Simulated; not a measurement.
# C₈H₁₆: a spread of methods and bases

Aim: run C₈H₁₆ under a spread of inputs, and see what each costs and gives.

The runs use an electronic-structure code, Gaussian basis; the settings change from run to run.

## 1. The relaxed structure

An earlier PBE0-D4 in a triple-zeta def2 set relaxation fixed the geometry.

SMILES `CC[C@@H]1CCC[C@H]1C`, 24 atoms, charge 0, spin multiplicity 1.

Atoms are counted from 1 here; the program's logs count them from 0.

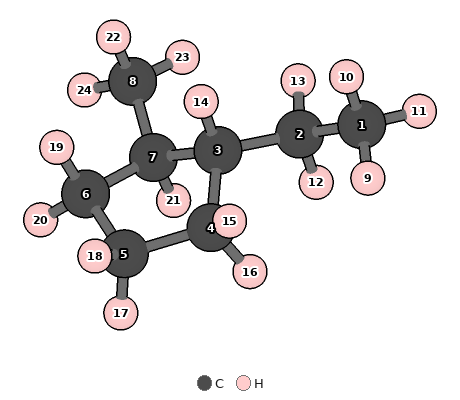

The structure; carbon dark grey, hydrogen pink; atoms are numbered from 1 in the order of the file.

## 2. SVWN5/pcseg-2

Set apart from the defaults: the search for lower states set to off.

Contents of in.yaml:

```yaml
crystal:
  periodic: [false, false, false]
  atoms:
    - {symbol: C, position_ang: [-2.207610, -1.814925, -0.172283]}
    - {symbol: C, position_ang: [-0.713293, -1.576570, -0.030792]}
    - {symbol: C, position_ang: [-0.341348, -0.110949, 0.105084]}
    - {symbol: C, position_ang: [-0.706089, 0.747257, -1.112373]}
    - {symbol: C, position_ang: [0.285390, 1.929642, -1.116096]}
    - {symbol: C, position_ang: [1.253216, 1.659356, 0.042379]}
    - {symbol: C, position_ang: [1.152832, 0.159264, 0.297731]}
    - {symbol: C, position_ang: [1.716163, -0.278961, 1.633794]}
    - {symbol: H, position_ang: [-2.606331, -1.334307, -1.069069]}
    - {symbol: H, position_ang: [-2.751191, -1.411667, 0.687225]}
    - {symbol: H, position_ang: [-2.437193, -2.880922, -0.239074]}
    - {symbol: H, position_ang: [-0.189434, -1.990390, -0.901987]}
    - {symbol: H, position_ang: [-0.342718, -2.128412, 0.839852]}
    - {symbol: H, position_ang: [-0.858081, 0.296024, 0.987999]}
    - {symbol: H, position_ang: [-1.746751, 1.076259, -1.089807]}
    - {symbol: H, position_ang: [-0.588431, 0.148411, -2.022128]}
    - {symbol: H, position_ang: [0.823623, 1.973239, -2.065887]}
    - {symbol: H, position_ang: [-0.219948, 2.890792, -1.002564]}
    - {symbol: H, position_ang: [0.925232, 2.189363, 0.944309]}
    - {symbol: H, position_ang: [2.273984, 1.988925, -0.166172]}
    - {symbol: H, position_ang: [1.689682, -0.366183, -0.506281]}
    - {symbol: H, position_ang: [1.183692, 0.212730, 2.454451]}
    - {symbol: H, position_ang: [1.630264, -1.358596, 1.778964]}
    - {symbol: H, position_ang: [2.774339, -0.019382, 1.722755]}
basis:
  gaussian: {orbitals: pcseg-2}
hamiltonian: {xc: {name: SVWN5}}
scf: {lower_state_search: off}
```

Launch:

```sh
dft run in.yaml --threads 4 --pin off --events-out ev --progress --plain --max-ram 66560MiB --backend cuda --devices 0, --max-vram 37GiB
```

Output:

```text
Functional definition: SVWN5
  name "SVWN5"
  cite "Dirac, Proc. Camb. Phil. Soc. 26, 376 (1930) doi:10.1017/S0305004100016108"
  cite "Slater, Phys. Rev. 81, 385 (1951) doi:10.1103/PhysRev.81.385"
  cite "Vosko, Wilk & Nusair, Can. J. Phys. 58, 1200 (1980) doi:10.1139/p80-159"
  exchange = slater_x
  correlation = vwn5_c
these checks for a lower state are left out or cut short: stability, starts, cluster_reference, orbital_swaps, neighbouring_geometries, increment
2112 factors; their error is unknown
mean field evaluation 1: about -8444.6725 eV, gradient 1.2e2 eV
mean field evaluation 2: about -8308.9180 eV, gradient 2.6e2 eV
mean field evaluation 4: about -8478.4926 eV, gradient 2.8e1 eV
mean field evaluation 8: about -8480.1968 eV, gradient 5.2e-1 eV
mean field evaluation 16: about -8480.0815 eV, gradient 5.6e-4 eV
mean field -8480.08152088 eV, -311.6372478865 hartree, gradient 2.0e-6 eV, S^2 0.000000; 0 other end points of the search recorded, 0 dependent functions left out
reference -8480.08158358 eV, -311.6372501910 hartree; 32, 32 occupied and 432, 432 virtual orbitals, 2112 factors
Total energy: -8480.08158358 eV, -311.6372501910 hartree
Checks for a lower state left out: stability, starts, cluster_reference, orbital_swaps, neighbouring_geometries, increment
```

Wall time 4.4 s (1 × H100 (card shared with other runs) with 4 threads of AMD EPYC 7R13, shared host).

## 3. r2SCANh/def2-SVP

Set apart from the defaults: multiplicity 3, coordinates scaled by 1.25, D3(BJ) dispersion, the search for lower states set to off.

Contents of in.yaml:

```yaml
crystal:
  periodic: [false, false, false]
  atoms:
    - {symbol: C, position_ang: [-2.759513, -2.268657, -0.215354]}
    - {symbol: C, position_ang: [-0.891616, -1.970712, -0.038490]}
    - {symbol: C, position_ang: [-0.426685, -0.138686, 0.131355]}
    - {symbol: C, position_ang: [-0.882611, 0.934071, -1.390466]}
    - {symbol: C, position_ang: [0.356738, 2.412052, -1.395120]}
    - {symbol: C, position_ang: [1.566520, 2.074196, 0.052974]}
    - {symbol: C, position_ang: [1.441040, 0.199080, 0.372164]}
    - {symbol: C, position_ang: [2.145204, -0.348702, 2.042242]}
    - {symbol: H, position_ang: [-3.257913, -1.667884, -1.336336]}
    - {symbol: H, position_ang: [-3.438989, -1.764584, 0.859032]}
    - {symbol: H, position_ang: [-3.046491, -3.601152, -0.298843]}
    - {symbol: H, position_ang: [-0.236793, -2.487988, -1.127484]}
    - {symbol: H, position_ang: [-0.428398, -2.660515, 1.049815]}
    - {symbol: H, position_ang: [-1.072601, 0.370030, 1.234998]}
    - {symbol: H, position_ang: [-2.183438, 1.345324, -1.362259]}
    - {symbol: H, position_ang: [-0.735538, 0.185514, -2.527660]}
    - {symbol: H, position_ang: [1.029529, 2.466549, -2.582359]}
    - {symbol: H, position_ang: [-0.274935, 3.613490, -1.253204]}
    - {symbol: H, position_ang: [1.156540, 2.736704, 1.180387]}
    - {symbol: H, position_ang: [2.842480, 2.486156, -0.207715]}
    - {symbol: H, position_ang: [2.112102, -0.457729, -0.632851]}
    - {symbol: H, position_ang: [1.479616, 0.265912, 3.068064]}
    - {symbol: H, position_ang: [2.037830, -1.698245, 2.223705]}
    - {symbol: H, position_ang: [3.467923, -0.024227, 2.153443]}
basis:
  gaussian: {orbitals: def2-SVP}
magnetization: {spin_polarized: true, initial_magnetization: 2}
hamiltonian: {xc: {name: r2SCANh}, dispersion: d3bj}
scf: {lower_state_search: off}
```

Launch:

```sh
dft run in.yaml --threads 4 --pin off --events-out ev --progress --plain --max-ram 66560MiB --backend cpu
```

Output (excerpt; [...] marks lines left out):

```text
Warning: the engine holds no damping parameters fitted to this dispersion correction and functional, so the run takes those fitted to r2scanh beside the three-body term, which d3bj leaves out (hamiltonian.dispersion, under Limitations)
Functional definition: r2SCANh
  name "r2SCANh"
  cite "Bursch, Neugebauer, Ehlert & Grimme, J. Chem. Phys. 156, 134105 (2022) doi:10.1063/5.0086040"
  cite "Furness, Kaplan, Ning, Perdew & Sun, J. Phys. Chem. Lett. 11, 8208 (2020) doi:10.1021/acs.jpclett.0c02405"
  cite "Furness, Kaplan, Ning, Perdew & Sun, J. Phys. Chem. Lett. 11, 9248 (2020) doi:10.1021/acs.jpclett.0c03077"
  parent r2scan
[...]
2192 factors; their error is unknown
[...]
mean field -8518.21061161 eV, -313.0384661262 hartree, gradient 9.9e-6 eV, S^2 2.012299; 0 other end points of the search recorded, 0 dependent functions left out
reference -8518.21062834 eV, -313.0384667409 hartree; 33, 31 occupied and 159, 161 virtual orbitals, 2192 factors
Total energy: -8518.41099274 eV, -313.0458299967 hartree
Checks for a lower state left out: stability, starts, cluster_reference, orbital_swaps, neighbouring_geometries, increment
```

It took 8.5 s on 4 threads of AMD EPYC 7R13, shared host.

⟨S²⟩ 2.012.

## 4. B3LYP/def2-SVP

Options: charge +1, multiplicity 2, coordinates scaled by 1.25, density fitting with cc-pVTZ-jkfit, a grid of angular degree 23, D3(BJ) with three-body dispersion.

Edit in.yaml of step 3 so:

```diff
@@ -28,5 +28,6 @@
 basis:
-  gaussian: {orbitals: def2-SVP}
-magnetization: {spin_polarized: true, initial_magnetization: 2}
-hamiltonian: {xc: {name: r2SCANh}, dispersion: d3bj}
-scf: {lower_state_search: off}
+  gaussian: {orbitals: def2-SVP, fitting: {mean_field: cc-pVTZ-jkfit}, final_grid: {core_spheres: 8, valence_spheres: 7, degree: 23}}
+total_charge: 1
+magnetization: {spin_polarized: true, initial_magnetization: 1}
+hamiltonian: {xc: {name: B3LYP}, dispersion: d3bjatm}
+output: {forces: true}
```

Same command.

Output (excerpt; [...] marks lines left out):

```text
Functional definition: B3LYP
  name "B3LYP"
  cite "Stephens, Devlin, Chabalowski & Frisch, J. Phys. Chem. 98, 11623 (1994) doi:10.1021/j100096a001"
  cite "Becke, Phys. Rev. A 38, 3098 (1988) doi:10.1103/PhysRevA.38.3098"
  cite "Lee, Yang & Parr, Phys. Rev. B 37, 785 (1988) doi:10.1103/PhysRevB.37.785"
  cite "Vosko, Wilk & Nusair, Can. J. Phys. 58, 1200 (1980) doi:10.1139/p80-159"
[...]
1112 factors; integrals over basis functions are off by at most 1.5e-1 eV
[...]
mean field -8521.63315487 eV, -313.1642422711 hartree, gradient 8.9e-6 eV, S^2 0.756023; 10 other end points of the search recorded, 0 dependent functions left out
[...]
reference -8521.63370827 eV, -313.1642626082 hartree; 32, 31 occupied and 160, 161 virtual orbitals, 1112 factors
Total energy: -8522.58328529 eV, -313.1991589200 hartree
[...]
Atom 14 at    -2.183438     1.345324    -1.362259 Å, force     4.128736    -1.311249     0.333172 eV/Å
Atom 15 at    -0.735538     0.185514    -2.527660 Å, force    -0.262566     2.294203     3.739532 eV/Å
Atom 16 at     1.029529     2.466549    -2.582359 Å, force    -2.079860    -0.403064     3.894809 eV/Å
Atom 17 at    -0.274935     3.613490    -1.253204 Å, force     1.976836    -3.935393    -0.152766 eV/Å
Atom 18 at     1.156540     2.736704     1.180387 Å, force     1.203218    -2.263845    -3.601232 eV/Å
Atom 19 at     2.842480     2.486156    -0.207715 Å, force    -3.890739    -1.792943     0.781646 eV/Å
Atom 20 at     2.112102    -0.457729    -0.632851 Å, force    -2.194326     2.063954     3.196344 eV/Å
Atom 21 at     1.479616     0.265912     3.068064 Å, force     2.063627    -1.902595    -3.448108 eV/Å
Atom 22 at     2.037830    -1.698245     2.223705 Å, force     0.331338     4.313432    -0.803836 eV/Å
Atom 23 at     3.467923    -0.024227     2.153443 Å, force    -4.129741    -0.917710    -0.705262 eV/Å
Dipole moment:     0.083149    -0.047632     0.082647 e Å
```

Wall time 24 s (4 threads of AMD EPYC 7R13, shared host).

Largest force 4.459 eV/Å, ⟨S²⟩ 0.756.

## 5. wB97X-V/def2-SVPD

Options: charge -1, multiplicity 2, relativity set to scalar, high accuracy.

Contents of in.yaml:

```yaml
crystal:
  periodic: [false, false, false]
  atoms:
    - {symbol: C, position_ang: [-2.207610, -1.814925, -0.172283]}
    - {symbol: C, position_ang: [-0.713293, -1.576570, -0.030792]}
    - {symbol: C, position_ang: [-0.341348, -0.110949, 0.105084]}
    - {symbol: C, position_ang: [-0.706089, 0.747257, -1.112373]}
    - {symbol: C, position_ang: [0.285390, 1.929642, -1.116096]}
    - {symbol: C, position_ang: [1.253216, 1.659356, 0.042379]}
    - {symbol: C, position_ang: [1.152832, 0.159264, 0.297731]}
    - {symbol: C, position_ang: [1.716163, -0.278961, 1.633794]}
    - {symbol: H, position_ang: [-2.606331, -1.334307, -1.069069]}
    - {symbol: H, position_ang: [-2.751191, -1.411667, 0.687225]}
    - {symbol: H, position_ang: [-2.437193, -2.880922, -0.239074]}
    - {symbol: H, position_ang: [-0.189434, -1.990390, -0.901987]}
    - {symbol: H, position_ang: [-0.342718, -2.128412, 0.839852]}
    - {symbol: H, position_ang: [-0.858081, 0.296024, 0.987999]}
    - {symbol: H, position_ang: [-1.746751, 1.076259, -1.089807]}
    - {symbol: H, position_ang: [-0.588431, 0.148411, -2.022128]}
    - {symbol: H, position_ang: [0.823623, 1.973239, -2.065887]}
    - {symbol: H, position_ang: [-0.219948, 2.890792, -1.002564]}
    - {symbol: H, position_ang: [0.925232, 2.189363, 0.944309]}
    - {symbol: H, position_ang: [2.273984, 1.988925, -0.166172]}
    - {symbol: H, position_ang: [1.689682, -0.366183, -0.506281]}
    - {symbol: H, position_ang: [1.183692, 0.212730, 2.454451]}
    - {symbol: H, position_ang: [1.630264, -1.358596, 1.778964]}
    - {symbol: H, position_ang: [2.774339, -0.019382, 1.722755]}
basis:
  gaussian: {orbitals: def2-SVPD}
total_charge: -1
magnetization: {spin_polarized: true, initial_magnetization: 1}
hamiltonian: {xc: {name: wB97X-V}, pseudopotentials: {relativity: scalar}}
accuracy: high
output: {forces: true}
```

Launch:

```sh
dft run in.yaml --threads 4 --pin off --events-out ev --progress --plain --max-ram 66560MiB --backend cuda --devices 0, --max-vram 37GiB
```

Output (excerpt; [...] marks lines left out):

```text
Functional definition: wB97X-V
  name "wB97X-V"
  cite "Mardirossian & Head-Gordon, Phys. Chem. Chem. Phys. 16, 9904 (2014) doi:10.1039/C3CP54374A"
  cite "Becke, J. Chem. Phys. 107, 8554 (1997) doi:10.1063/1.475007"
  cite "Vydrov & Van Voorhis, J. Chem. Phys. 133, 244103 (2010) doi:10.1063/1.3521275"
[...]
      + integral(e_c_pw_opposite_spin*poly(b97_u_opposite, cos0, cos1)) + vv10(b, c)
5828 factors; integrals over basis functions are off by at most 4.3e-9 eV
846 factors; integrals over basis functions are off by at most 1.8e-9 eV
[...]
mean field -8550.80347898 eV, -314.2362319099 hartree, gradient 2.7e-8 eV, S^2 0.750424; 6 other end points of the search recorded, 0 dependent functions left out
[...]
reference -8550.80347928 eV, -314.2362319209 hartree; 33, 32 occupied and 255, 256 virtual orbitals, 5828 factors
Total energy: -8550.80347928 eV, -314.2362319209 hartree
[...]
Atom 14 at    -1.746751     1.076259    -1.089807 Å, force    -0.418412     0.116551     0.045499 eV/Å
Atom 15 at    -0.588431     0.148411    -2.022128 Å, force     0.000649    -0.146329    -0.241556 eV/Å
Atom 16 at     0.823623     1.973239    -2.065887 Å, force     0.193155     0.006246    -0.308184 eV/Å
Atom 17 at    -0.219948     2.890792    -1.002564 Å, force    -0.202587     0.317823     0.055720 eV/Å
Atom 18 at     0.925232     2.189363     0.944309 Å, force    -0.100842     0.128979     0.222785 eV/Å
Atom 19 at     2.273984     1.988925    -0.166172 Å, force     0.405208     0.105059    -0.076828 eV/Å
Atom 20 at     1.689682    -0.366183    -0.506281 Å, force     0.132160    -0.101043    -0.180394 eV/Å
Atom 21 at     1.183692     0.212730     2.454451 Å, force    -0.127198     0.073447     0.205456 eV/Å
Atom 22 at     1.630264    -1.358596     1.778964 Å, force    -0.045628    -0.326957     0.071109 eV/Å
Atom 23 at     2.774339    -0.019382     1.722755 Å, force     0.390379     0.109795     0.026673 eV/Å
Dipole moment:     0.550279     0.314580    -0.475912 e Å
```

Wall time 1.7 min (1 × H100 (card shared with other runs) with 4 threads of AMD EPYC 7R13, shared host); peak host memory 1.9 GiB.

Largest force 0.437 eV/Å, ⟨S²⟩ 0.750.

## 6. PBE0-DH/def2-TZVP

Edit in.yaml of step 5 so:

```diff
@@ -28,7 +28,4 @@
 basis:
-  gaussian: {orbitals: def2-SVPD}
-total_charge: -1
-magnetization: {spin_polarized: true, initial_magnetization: 1}
-hamiltonian: {xc: {name: wB97X-V}, pseudopotentials: {relativity: scalar}}
-accuracy: high
+  gaussian: {orbitals: def2-TZVP}
+hamiltonian: {xc: {name: PBE0-DH}}
 output: {forces: true}
```

Launched as before.

Output (excerpt; [...] marks lines left out):

```text
Functional definition: PBE0-DH
  name "PBE0-DH"
  cite "Brémond & Adamo, J. Chem. Phys. 135, 024106 (2011) doi:10.1063/1.3604569"
  cite "Perdew, Burke & Ernzerhof, Phys. Rev. Lett. 77, 3865 (1996) doi:10.1103/PhysRevLett.77.3865"
[...]
2392 factors; integrals over basis functions are off by at most 1.2e-3 eV
[...]
mean field -8545.23713854 eV, -314.0316726717 hartree, gradient 5.1e-6 eV, S^2 0.000000; 0 other end points of the search recorded, 0 dependent functions left out
8 core orbitals not correlated: weight in the atoms' cores, before any rotation towards them, 1.000 or more for the frozen orbitals, at most 0.000 for the correlated occupied ones
reference -8545.23716568 eV, -314.0316736690 hartree; 24, 24 occupied and 312, 312 virtual orbitals, 2392 factors
second order -44.96035049 eV of doubles, -0.00000000 eV of singles
[...]
Atom 14 at    -1.746751     1.076259    -1.089807 Å, force     0.106223    -0.029156     0.002983 eV/Å
Atom 15 at    -0.588431     0.148411    -2.022128 Å, force    -0.004016     0.058997     0.093647 eV/Å
Atom 16 at     0.823623     1.973239    -2.065887 Å, force    -0.054708    -0.010686     0.101112 eV/Å
Atom 17 at    -0.219948     2.890792    -1.002564 Å, force     0.050159    -0.103155    -0.005693 eV/Å
Atom 18 at     0.925232     2.189363     0.944309 Å, force     0.025886    -0.056766    -0.092577 eV/Å
Atom 19 at     2.273984     1.988925    -0.166172 Å, force    -0.102764    -0.036673     0.014795 eV/Å
Atom 20 at     1.689682    -0.366183    -0.506281 Å, force    -0.054582     0.054554     0.077047 eV/Å
Atom 21 at     1.183692     0.212730     2.454451 Å, force     0.052891    -0.048029    -0.087762 eV/Å
Atom 22 at     1.630264    -1.358596     1.778964 Å, force     0.008908     0.112788    -0.019774 eV/Å
Atom 23 at     2.774339    -0.019382     1.722755 Å, force    -0.108155    -0.023267    -0.014317 eV/Å
Dipole moment:     0.010933    -0.005226    -0.003260 e Å
```

Wall time 16 s (1 × H100 (card shared with other runs) with 4 threads of AMD EPYC 7R13, shared host); peak host memory 2.1 GiB.

Largest force 0.118 eV/Å, dipole 0.06 D.

## 7. B3LYP/cc-pVTZ

Set apart from the defaults: unrestricted orbitals, D3(BJ) with three-body dispersion.

Edit in.yaml of step 6 so:

```diff
@@ -28,4 +28,4 @@
 basis:
-  gaussian: {orbitals: def2-TZVP}
-hamiltonian: {xc: {name: PBE0-DH}}
-output: {forces: true}
+  gaussian: {orbitals: cc-pVTZ}
+magnetization: {spin_polarized: true, initial_magnetization: 0}
+hamiltonian: {xc: {name: B3LYP}, dispersion: d3bjatm}
```

Launched as before.

Output (excerpt; [...] marks lines left out):

```text
Functional definition: B3LYP
  name "B3LYP"
  cite "Stephens, Devlin, Chabalowski & Frisch, J. Phys. Chem. 98, 11623 (1994) doi:10.1021/j100096a001"
  cite "Becke, Phys. Rev. A 38, 3098 (1988) doi:10.1103/PhysRevA.38.3098"
  cite "Lee, Yang & Parr, Phys. Rev. B 37, 785 (1988) doi:10.1103/PhysRevB.37.785"
  cite "Vosko, Wilk & Nusair, Can. J. Phys. 58, 1200 (1980) doi:10.1139/p80-159"
[...]
2272 factors; their error is unknown
[...]
mean field -8561.07239534 eV, -314.6136076256 hartree, gradient 1.3e-5 eV, S^2 0.000000; 0 other end points of the search recorded, 0 dependent functions left out
reference -8561.07275698 eV, -314.6136209156 hartree; 32, 32 occupied and 432, 432 virtual orbitals, 2272 factors
Total energy: -8562.08483159 eV, -314.6508139713 hartree
```

Run time: 8.5 s. Hardware: 1 × H100 (card shared with other runs) with 4 threads of AMD EPYC 7R13, shared host.

⟨S²⟩ 0.000.

## 8. B2PLYP/STO-3G

Set apart from the defaults: multiplicity 3, atoms shaken by 0.15 Å.

Contents of in.yaml:

```yaml
crystal:
  periodic: [false, false, false]
  atoms:
    - {symbol: C, position_ang: [-2.042225, -1.773208, -0.231936]}
    - {symbol: C, position_ang: [-0.808993, -1.654012, -0.038593]}
    - {symbol: C, position_ang: [-0.473476, -0.165984, 0.274958]}
    - {symbol: C, position_ang: [-0.825730, 0.826588, -1.019138]}
    - {symbol: C, position_ang: [0.411594, 1.534763, -1.159256]}
    - {symbol: C, position_ang: [1.278264, 1.758127, 0.141823]}
    - {symbol: C, position_ang: [1.164115, 0.221293, 0.421078]}
    - {symbol: C, position_ang: [1.701757, -0.379397, 1.657846]}
    - {symbol: H, position_ang: [-2.566767, -1.351961, -1.232595]}
    - {symbol: H, position_ang: [-2.773156, -1.063590, 0.727535]}
    - {symbol: H, position_ang: [-2.432971, -3.153423, -0.260693]}
    - {symbol: H, position_ang: [-0.410872, -2.001996, -1.139792]}
    - {symbol: H, position_ang: [-0.313461, -2.192227, 0.751516]}
    - {symbol: H, position_ang: [-1.079857, 0.262074, 1.004057]}
    - {symbol: H, position_ang: [-1.757392, 1.164904, -1.092940]}
    - {symbol: H, position_ang: [-0.901686, 0.134784, -2.264021]}
    - {symbol: H, position_ang: [0.803556, 2.051882, -2.016343]}
    - {symbol: H, position_ang: [-0.234312, 2.821792, -0.952409]}
    - {symbol: H, position_ang: [1.029628, 2.111929, 0.821985]}
    - {symbol: H, position_ang: [2.183236, 1.836412, -0.085275]}
    - {symbol: H, position_ang: [1.697577, -0.432585, -0.283130]}
    - {symbol: H, position_ang: [1.169839, 0.171659, 2.667293]}
    - {symbol: H, position_ang: [1.505197, -1.321493, 2.022085]}
    - {symbol: H, position_ang: [2.773527, 0.016282, 1.806474]}
basis:
  gaussian: {orbitals: STO-3G}
magnetization: {spin_polarized: true, initial_magnetization: 2}
hamiltonian: {xc: {name: B2PLYP}}
```

Launch:

```sh
dft run in.yaml --threads 4 --pin off --events-out ev --progress --plain --max-ram 66560MiB --backend cpu
```

Output (excerpt; [...] marks lines left out):

```text
Functional definition: B2PLYP
  name "B2PLYP"
  cite "Grimme, J. Chem. Phys. 124, 034108 (2006) doi:10.1063/1.2148954"
  cite "Becke, Phys. Rev. A 38, 3098 (1988) doi:10.1103/PhysRevA.38.3098"
  cite "Lee, Yang & Parr, Phys. Rev. B 37, 785 (1988) doi:10.1103/PhysRevB.37.785"
[...]
804 factors; integrals over basis functions are off by at most 4.6e-5 eV
[...]
mean field -8413.55998097 eV, -309.1926263849 hartree, gradient 7.7e-6 eV, S^2 2.012539; 0 other end points of the search recorded, 0 dependent functions left out
8 core orbitals not correlated: weight in the atoms' cores, before any rotation towards them, 1.000 or more for the frozen orbitals, at most 0.000 for the correlated occupied ones
reference -8413.56014089 eV, -309.1926322617 hartree; 25, 23 occupied and 23, 25 virtual orbitals, 804 factors
second order -15.38360297 eV of doubles, -0.00000000 eV of singles
Total energy: -8417.71371369 eV, -309.3452732467 hartree
```

Wall time 2.1 s (4 threads of AMD EPYC 7R13, shared host).

⟨S²⟩ 2.013.

(Continued in part 2 of 2.)
